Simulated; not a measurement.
# CH₆Si (singlet): one geometry, many settings at a displaced geometry (v1)

Aim: run CH₆Si (singlet) at one geometry under a spread of methods and options, and see what each costs and gives.

The runs use an electronic-structure code, Gaussian basis; the settings change from run to run.

9 further runs of the same task are left out: 1 that didn't finish, 8 set aside as unsound or not needed.

**1. The geometry**

The geometry is a PBE0/def2-TZVP stationary point (not a proven minimum) with its atoms shifted at random (size 0.040 Å).

8 atoms, charge 0, spin multiplicity 1.

Atoms are counted from 1 here; the program's logs count them from 0.

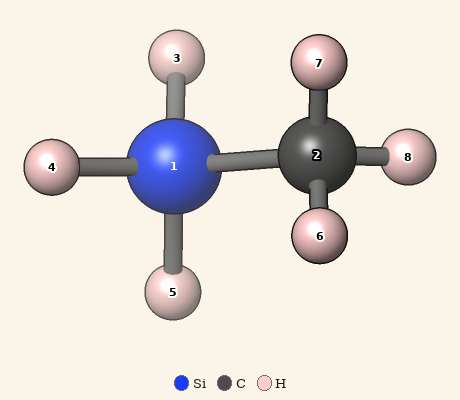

The geometry (silicon blue, carbon dark grey, hydrogen pink); atoms are numbered from 1 in the order of the file.

**2. CCSD on RHF/STO-3G**

The input, in.yaml:

```yaml
crystal:
  periodic: [false, false, false]
  atoms:
    - {symbol: Si, position_ang: [-0.598618, 0.000798, 0.008393]}
    - {symbol: C, position_ang: [1.271749, -0.006728, -0.003957]}
    - {symbol: H, position_ang: [-1.084560, 1.433359, -0.039733]}
    - {symbol: H, position_ang: [-1.176936, -0.721772, 1.187479]}
    - {symbol: H, position_ang: [-1.220906, -0.696416, -1.274737]}
    - {symbol: H, position_ang: [1.630861, -1.026256, -0.035210]}
    - {symbol: H, position_ang: [1.670149, 0.565305, 0.862331]}
    - {symbol: H, position_ang: [1.707180, 0.503729, -0.886860]}
basis:
  gaussian: {orbitals: STO-3G}
magnetization: {spin_polarized: false}
correlation: {method: ccsd, electrons: outside_noble_gas}
accuracy: high
scf: {lower_state_search: light}
```

Started as:

```sh
> dft run in.yaml --threads 1 --pin off --events-out ev --progress --plain --max-ram 2393MiB
```

The log of the run:

```text
Functional definition: HF
  name "HF"
  cite "Fock, Z. Phys. 61, 126 (1930) doi:10.1007/BF01340294"
  parent pbe
  exchange = exact_x
  correlation = 0
359 factors; integrals over basis functions are off by at most 6.6e-9 eV
mean field evaluation 1: about -8883.7781 eV, gradient 9.4e0 eV
mean field evaluation 2: about -8883.8164 eV, gradient 9.2e0 eV
mean field evaluation 4: about -8884.2097 eV, gradient 3.6e-1 eV
mean field evaluation 8: about -8884.2099 eV, gradient 5.6e-7 eV
mean field -8884.20986507 eV, -326.4886906074 hartree, gradient 4.2e-8 eV, S^2 0.000000; 0 other end points of the search recorded, 0 dependent functions left out
6 core orbitals not correlated: weight in the atoms' cores, before any rotation towards them, 1.000 or more for the frozen orbitals, at most 0.000 for the correlated occupied ones
reference -8884.20986507 eV, -326.4886906074 hartree; 7, 7 occupied and 7, 7 virtual orbitals, 359 factors
second order -2.72310573 eV of doubles, -0.00000000 eV of singles
cycle   1  -3.43872223 eV  change   -7.2e-1 eV  update   6.5e-2
cycle   2  -3.81027698 eV  change   -3.7e-1 eV  update   2.5e-2
cycle   3  -3.81953269 eV  change   -9.3e-3 eV  update   3.1e-3
cycle   4  -3.82220581 eV  change   -2.7e-3 eV  update   1.0e-3
cycle   5  -3.82240223 eV  change   -2.0e-4 eV  update   2.2e-4
cycle   6  -3.82234038 eV  change    6.2e-5 eV  update   4.9e-5
cycle   7  -3.82235869 eV  change   -1.8e-5 eV  update   1.4e-5
cycle   8  -3.82235955 eV  change   -8.5e-7 eV  update   3.9e-6
cycle   9  -3.82235688 eV  change    2.7e-6 eV  update   7.6e-7
cycle  10  -3.82235701 eV  change   -1.2e-7 eV  update   1.5e-7
cycle  11  -3.82235703 eV  change   -2.0e-8 eV  update   3.8e-8
cycle  12  -3.82235703 eV  change   -8.6e-9 eV  update   1.6e-8
cycle  13  -3.82235665 eV  change    3.8e-7 eV  update   7.6e-8
cycle  14  -3.82235649 eV  change    1.6e-7 eV  update   2.4e-8
cycle  15  -3.82235647 eV  change    2.2e-8 eV  update   4.4e-9
cycle  16  -3.82235647 eV  change   -1.2e-9 eV  update   1.0e-9
cycle  17  -3.82235647 eV  change  -6.1e-10 eV  update  2.8e-10
Total energy: -8888.03222154 eV, -326.6291596169 hartree
```

Wall time 0.18 s (1 thread of Arm Neoverse V1, shared host).

From the report: correlation -3.8224 eV; T1 0.003; largest double amplitude 0.09.

**3. NEVPT4(SD)(4,6)/STO-3G**

Changes to in.yaml since step 2:

```diff
@@ -13,5 +13,2 @@
   gaussian: {orbitals: STO-3G}
-magnetization: {spin_polarized: false}
-correlation: {method: ccsd, electrons: outside_noble_gas}
-accuracy: high
-scf: {lower_state_search: light}
+correlation: {method: fic_nevpt4_sd, electrons: all, active_space: {window: {electrons: 4, orbitals: 6}, states: [{multiplicity: 1, weights: [1, 1, 1]}, {multiplicity: 3, weights: [1]}], root: 0}}
```

Same command.

The log of the run:

```text
Functional definition: HF
  name "HF"
  cite "Fock, Z. Phys. 61, 126 (1930) doi:10.1007/BF01340294"
  parent pbe
  exchange = exact_x
  correlation = 0
349 factors; integrals over basis functions are off by at most 2.8e-8 eV
mean field evaluation 1: about -8883.7792 eV, gradient 9.3e0 eV
mean field evaluation 2: about -8883.8161 eV, gradient 9.2e0 eV
mean field evaluation 4: about -8884.2095 eV, gradient 3.6e-1 eV
mean field evaluation 8: about -8884.2099 eV, gradient 7.5e-7 eV
mean field -8884.20986505 eV, -326.4886906070 hartree, gradient 2.8e-6 eV, S^2 0.000000; 0 other end points of the search recorded, 0 dependent functions left out
reference -8884.20986505 eV, -326.4886906070 hartree; 13, 13 occupied and 7, 7 virtual orbitals, 349 factors
state -8885.12158808 eV, -326.5221958103 hartree
state -8869.41329608 eV, -325.9449267267 hartree
state -8869.04749978 eV, -325.9314839605 hartree
state -8885.12158808 eV, -326.5221958103 hartree; corrected -8888.02748993 eV, -326.6289857334 hartree
state -8869.41329608 eV, -325.9449267267 hartree; corrected -8872.76345672 eV, -326.0680428595 hartree
state -8869.04749978 eV, -325.9314839605 hartree; corrected -8872.36377762 eV, -326.0533549232 hartree
state -8874.27867759 eV, -326.1237261995 hartree
state -8874.27867759 eV, -326.1237261995 hartree; corrected -8877.20253890 eV, -326.2311761206 hartree
Total energy: -8888.02748993 eV, -326.6289857334 hartree
```

Run time: 1.6 s. Hardware: 1 thread of Arm Neoverse V1, shared host.

From the report: 225 determinants; active occupations (of the averaged states) 1.75, 1.42, 0.53, 0.23, 0.06, 0.01.

**4. CCSDT(Q) on RHF/STO-3G**

Changes to in.yaml since step 3:

```diff
@@ -13,2 +13,4 @@
   gaussian: {orbitals: STO-3G}
-correlation: {method: fic_nevpt4_sd, electrons: all, active_space: {window: {electrons: 4, orbitals: 6}, states: [{multiplicity: 1, weights: [1, 1, 1]}, {multiplicity: 3, weights: [1]}], root: 0}}
+magnetization: {spin_polarized: false}
+correlation: {method: ccsdt_q, electrons: all}
+scf: {omitted_lower_state_checks: [cluster_reference]}
```

Same command.

The log of the run:

```text
Functional definition: HF
  name "HF"
  cite "Fock, Z. Phys. 61, 126 (1930) doi:10.1007/BF01340294"
  parent pbe
  exchange = exact_x
  correlation = 0
these checks for a lower state are left out or cut short: cluster_reference
349 factors; integrals over basis functions are off by at most 2.8e-8 eV
mean field evaluation 1: about -8883.7792 eV, gradient 9.3e0 eV
mean field evaluation 2: about -8883.8161 eV, gradient 9.2e0 eV
mean field evaluation 4: about -8884.2095 eV, gradient 3.6e-1 eV
mean field evaluation 8: about -8884.2099 eV, gradient 7.5e-7 eV
mean field -8884.20986505 eV, -326.4886906070 hartree, gradient 2.8e-6 eV, S^2 0.000000; 0 other end points of the search recorded, 0 dependent functions left out
reference -8884.20986505 eV, -326.4886906070 hartree; 13, 13 occupied and 7, 7 virtual orbitals, 349 factors
second order -2.83308517 eV of doubles, -0.00000000 eV of singles
cycle   1  -3.53848723 eV  change   -7.1e-1 eV  update   6.6e-2
cycle   2  -3.93844809 eV  change   -4.0e-1 eV  update   2.6e-2
cycle   3  -3.94814266 eV  change   -9.7e-3 eV  update   3.6e-3
cycle   4  -3.95340982 eV  change   -5.3e-3 eV  update   1.4e-3
cycle   5  -3.95363477 eV  change   -2.2e-4 eV  update   3.4e-4
cycle   6  -3.95340979 eV  change    2.2e-4 eV  update   9.4e-5
cycle   7  -3.95340594 eV  change    3.9e-6 eV  update   2.9e-5
cycle   8  -3.95341215 eV  change   -6.2e-6 eV  update   7.9e-6
cycle   9  -3.95341199 eV  change    1.6e-7 eV  update   2.4e-6
perturbative correction -0.00269519 eV, -0.0000990462 hartree
Total energy: -8888.16597223 eV, -326.6340748642 hartree
Checks for a lower state left out: cluster_reference
```

Wall time 1.2 s (1 thread of Arm Neoverse V1, shared host).

From the report: correlation -3.9561 eV; T1 0.002; largest double amplitude 0.09.

**5. BCCD(T) on RHF/STO-3G**

Changes to in.yaml since step 4:

```diff
@@ -14,3 +14,2 @@
 magnetization: {spin_polarized: false}
-correlation: {method: ccsdt_q, electrons: all}
-scf: {omitted_lower_state_checks: [cluster_reference]}
+correlation: {method: bccd_t, electrons: outside_noble_gas}
```

The command is unchanged.

The log of the run:

```text
Functional definition: HF
  name "HF"
  cite "Fock, Z. Phys. 61, 126 (1930) doi:10.1007/BF01340294"
  parent pbe
  exchange = exact_x
  correlation = 0
244 factors; integrals over basis functions are off by at most 2.7e-5 eV
mean field evaluation 1: about -8883.7665 eV, gradient 9.3e0 eV
mean field evaluation 2: about -8883.8159 eV, gradient 9.3e0 eV
mean field evaluation 4: about -8884.2093 eV, gradient 3.6e-1 eV
mean field evaluation 8: about -8884.2097 eV, gradient 5.1e-7 eV
mean field -8884.20971081 eV, -326.4886849388 hartree, gradient 8.7e-6 eV, S^2 0.000000; 0 other end points of the search recorded, 0 dependent functions left out
6 core orbitals not correlated: weight in the atoms' cores, before any rotation towards them, 1.000 or more for the frozen orbitals, at most 0.000 for the correlated occupied ones
reference -8884.20971081 eV, -326.4886849388 hartree; 7, 7 occupied and 7, 7 virtual orbitals, 244 factors
second order -2.72310226 eV of doubles, -0.00000000 eV of singles
cycle   1  -3.43963983 eV  change   -7.2e-1 eV  update   6.5e-2
cycle   2  -3.80848269 eV  change   -3.7e-1 eV  update   2.5e-2
cycle   3  -3.81876281 eV  change   -1.0e-2 eV  update   3.2e-3
cycle   4  -3.82143063 eV  change   -2.7e-3 eV  update   1.0e-3
cycle   5  -3.82161102 eV  change   -1.8e-4 eV  update   2.3e-4
cycle   6  -3.82156048 eV  change    5.1e-5 eV  update   4.9e-5
cycle   7  -3.82157366 eV  change   -1.3e-5 eV  update   1.4e-5
perturbative correction -0.02240899 eV, -0.0008235151 hartree
Total energy: -8888.05369346 eV, -326.6299486954 hartree
```

Run time: 0.15 s. Hardware: 1 thread of Arm Neoverse V1, shared host.

From the report: correlation -3.8440 eV; largest double amplitude 0.09.

**6. MP2 on RHF/def2-SVP**

Changes to in.yaml since step 5:

```diff
@@ -12,4 +12,4 @@
 basis:
-  gaussian: {orbitals: STO-3G}
+  gaussian: {orbitals: def2-SVP}
 magnetization: {spin_polarized: false}
-correlation: {method: bccd_t, electrons: outside_noble_gas}
+correlation: {method: mp2, electrons: valence}
```

The command is unchanged.

The log of the run:

```text
Functional definition: HF
  name "HF"
  cite "Fock, Z. Phys. 61, 126 (1930) doi:10.1007/BF01340294"
  parent pbe
  exchange = exact_x
  correlation = 0
624 factors; integrals over basis functions are off by at most 1.2e-3 eV
mean field evaluation 1: about -8983.0006 eV, gradient 2.0e1 eV
mean field evaluation 2: about -8983.0010 eV, gradient 2.0e1 eV
mean field evaluation 4: about -8984.2958 eV, gradient 2.0e0 eV
mean field evaluation 8: about -8984.3129 eV, gradient 6.5e-6 eV
mean field -8984.31294146 eV, -330.1674108127 hartree, gradient 2.1e-6 eV, S^2 0.000000; 0 other end points of the search recorded, 0 dependent functions left out
6 core orbitals not correlated: weight in the atoms' cores, before any rotation towards them, 1.000 or more for the frozen orbitals, at most 0.000 for the correlated occupied ones
reference -8984.31294146 eV, -330.1674108127 hartree; 7, 7 occupied and 49, 49 virtual orbitals, 624 factors
second order -7.01327412 eV of doubles, -0.00000000 eV of singles
Total energy: -8991.32621558 eV, -330.4251438829 hartree
```

It took 0.36 s on 1 thread of Arm Neoverse V1, shared host.

(Part 1 of 2 ends here.)
